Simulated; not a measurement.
# A series of single points on C

System: C (4 atoms in the cell).
Method: DFT LDA, scalar-relativistic, plane waves, PAW, PAW set soft_1, no spin polarisation.

The 6 runs differ only in the geometry, by an even scaling of the cell at fixed fractional positions. The structure derives from an entry of the Crystallography Open Database.

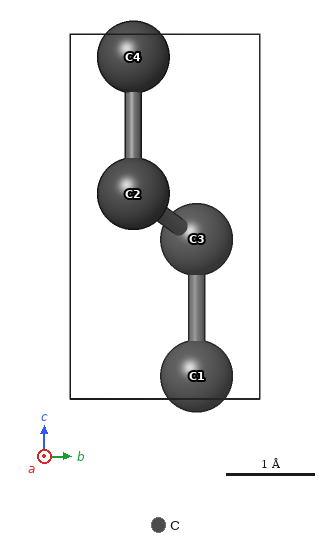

Figure 1. The structure of run 4 (ball-and-stick view of the cell of the calculation, along the a axis; atoms are numbered from 1 in the order of the input).

**Input of run 4**
```yaml
crystal:
  lattice:
    - [2.5037162035, 0.0, 0.0]
    - [-1.2518581017, 2.1682818361, 0.0]
    - [0.0, 0.0, 4.1702396594]
  atoms:
    - { symbol: C, position: [0.3236680206, 0.6666666667, 0.0628256308] }
    - { symbol: C, position: [0.6763319794, 0.3333333333, 0.5628256308] }
    - { symbol: C, position: [0.342998646, 0.6666666667, 0.4371743692] }
    - { symbol: C, position: [0.657001354, 0.3333333333, 0.9371743692] }
basis:
  ecutwfc: 520.0
kpoints:
  mp_grid: { grid: [12, 12, 6] }
hamiltonian:
  xc: lda
  pseudopotentials: { kind: paw, paw: { folder: soft_1 } }
scf:
  occupations: { method: gaussian, width: 0.05 }
output:
  forces: true
  stress: true
  eigenvalues: true
```

Command:
```bash
dft run input.yaml --threads 1 --pin off --max-ram 2048MiB --backend cpu --events-out ev --progress --plain --runs-dir out
```

Run 2 differs from it as follows:
```diff
-    - [2.5037162035, 0.0, 0.0]
-    - [-1.2518581017, 2.1682818361, 0.0]
-    - [0.0, 0.0, 4.1702396594]
+    - [2.4624966369, 0.0, 0.0]
+    - [-1.2312483185, 2.1325846443, 0.0]
+    - [0.0, 0.0, 4.101583527]
```

**Results, with one run withheld**

| run | volume per atom (Å³) | free energy per atom, from the lowest run given (meV) | pressure (GPa) | gap on the mesh (eV) |
| --- | --- | --- | --- | --- |
| 1 | 5.117 | 48.42 | 40.79 | 2.76 |
| 2 | 5.385 | ? | ? | ? |
| 3 | 5.521 | 0.00 | −0.04 | 3.03 |
| 4 | 5.660 | 4.93 | −11.14 | 3.11 |
| 5 | 5.802 | 19.45 | −21.28 | 3.19 |
| 6 | 5.946 | 42.60 | −30.31 | 3.26 |

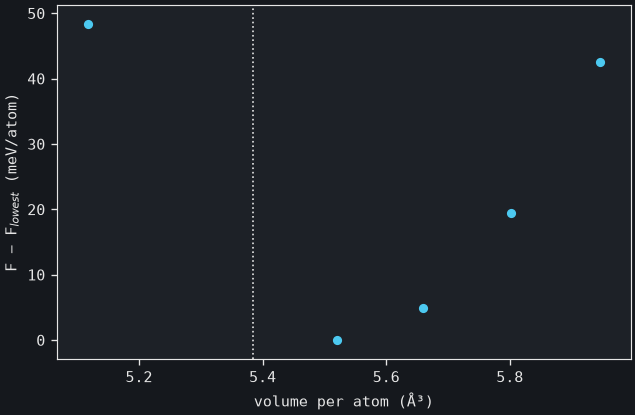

Figure 2. Free energy per atom of the runs given; the dotted line marks run 2.

Fit the runs given and predict run 2.

A cubic polynomial in V^(−2/3) (the Birch–Murnaghan form), fitted to the 5 runs given, misses them by at most 0.04 meV per atom. With x = V^(−2/3) − 0.31723 Å⁻², it reads F = 1.5118 − 1041.2 x + 1.7739e+05 x² − 57631 x³ (meV per atom). At run 2 it gives 4.99 meV per atom, and the run itself gives 5.08. The slope of the fit gives a pressure −dF/dV of 12.13 GPa there, and the run prints 12.21 GPa. The two needn't agree exactly: the fit is approximate, and the printed stress is taken on a finite basis. The fit has its minimum at 5.520 Å³ per atom, where V d²F/dV² gives 468 GPa. Cell shape and fractional positions are held, so this is the stiffness under even scaling; the relaxed bulk modulus wasn't computed. The gap on the mesh goes, without turning, from 2.76 eV in run 1 to 3.26 eV in run 6; run 2 has 2.94 eV. These are gaps of this functional on this mesh, which can miss the band edges; they aren't the measured gap.

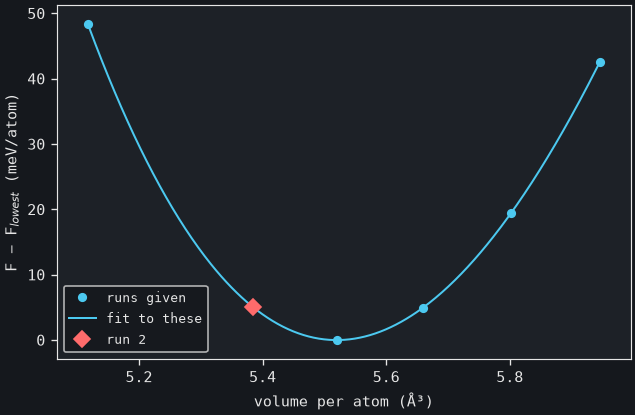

Figure 3. The fit and the withheld run.

**Output, shortened to warnings, some set-up lines, iterations and results (run 2)**
```
Warning: [file] the record states the generating functional pbe (its physics header spells it `PBE`), which answers neither for hamiltonian.xc's functional nor for the lda family's — results may be inconsistent (PPs are generated against a specific XC)
Basis set: ecut = 520 eV, 573 PW (Γ)
Symmetry: 4 space group operations
k-points: 172 of 864 (time reversal used)
Initial density: superposition of atomic densities (chi_scale 0.1, normalization cell)
[...]
SCF iter   1: F=—  HF=-973.412004 eV  |F-HF|=—  |Δ(HF+E_count)|=         —  Δρ=1.53e-1  dr2=3.56e0  ethr=3.10e-3  ⟨swp⟩=5.5  Hψ=11424  notcnv=0
SCF iter   2: F=—  HF=-972.020671 eV  |F-HF|=—  |Δ(HF+E_count)|=    1.39e0  Δρ=5.71e-2  dr2=4.42e-1  ethr=3.10e-3  ⟨swp⟩=2.2  Hψ=5469  notcnv=0
SCF iter   3: F=—  HF=-971.855307 eV  |F-HF|=—  |Δ(HF+E_count)|=   1.65e-1  Δρ=5.86e-3  dr2=2.16e-3  ethr=2.76e-3  ⟨swp⟩=2.5  Hψ=4082  notcnv=0
SCF iter   4: F=—  HF=-971.855491 eV  |F-HF|=—  |Δ(HF+E_count)|=   1.84e-4  Δρ=1.20e-4  dr2=6.67e-7  ethr=1.35e-5  ⟨swp⟩=2.1  Hψ=2864  notcnv=0
SCF iter   5: F=—  HF=-971.855496 eV  |F-HF|=—  |Δ(HF+E_count)|=   4.46e-6  Δρ=3.27e-5  dr2=5.13e-8  ethr=6.25e-10  ⟨swp⟩=7.1  Hψ=11434  notcnv=0
SCF iter   6: F=-971.855496 eV  HF=-971.855496 eV  |F-HF|=1.16e-10  |Δ(HF+E_count)|=   8.15e-9  Δρ=2.15e-6  dr2=3.69e-10  ethr=3.21e-10  ⟨swp⟩=2.6  Hψ=6431  notcnv=0
SCF 1 converged in 6 iterations: F = -971.855496 eV  dr2 = 3.69e-10
SCF converged after 6 iterations
Free energy (F): -971.855496 eV
Harris-Foulkes:  -971.855496 eV  (|F-HF|=1.16e-10)
Internal energy: -971.855496 eV  (E = F + TS)
E sigma→0 (E₀):  -971.855496 eV
Fermi energy:    15.825822 eV
--- Per-component energies (eV) ---
  E_band       = 77.076127
  E_kinetic    = 366.299121
  E_local      = -218.043950  (includes V_loc(G=0)·N_el)
  E_nonlocal   = 96.779998
  E_hartree    = 51.904424
  E_xc         = -191.225682
  E_vxc        = -236.897412  (∫ρ·V_xc dr)
  E_paw        = -370.633501  (= ΣΔE_a)
  E_vpaw       = -34.870333  (= ΣTr[D̂ρ^β])
  E_aug_tail   = 0.000003  (compensation charges beyond the density's cutoff)
  E_ewald      = -707.187238
  E_core_change = 0.251330  (= ΣΔE_core)
  E_smearing   = -0.000000  (= −TS)
  E_closure    = 0.000000  (closes the sum)
  Σ components = -971.855496   (vs F -971.855496, Δ=0.00e0)
--- Forces (eV/Å), atoms counted from 1 ---
  atom   1  C      0.29923132     0.00302666     0.03376518
  atom   2  C     -0.29923132    -0.00302666     0.03376518
  atom   3  C     -0.29923132     0.00302666    -0.03376518
  atom   4  C      0.29923132    -0.00302666    -0.03376518
  max |Σ_I F_I| component: 1.39e-17 eV/Å
--- Stress (GPa, compression-positive) ---
       12.045665      -0.000000      -0.000000
       -0.000000      12.253895      -0.000000
       -0.000000      -0.000000      12.339795
  P = ⅓ Tr σ = 12.2131 GPa (122.131 kbar)
```

Warnings of the run: the PAW datasets were made with another functional.

Time and hardware: 6 timed runs behind this (LDA single point; inputs of 4 atoms) took 6.1 to 7 s of wall time each (median 6.5 s), on one thread of Arm Neoverse V1. The hosts were shared, so the times are rough. The program was a development build.
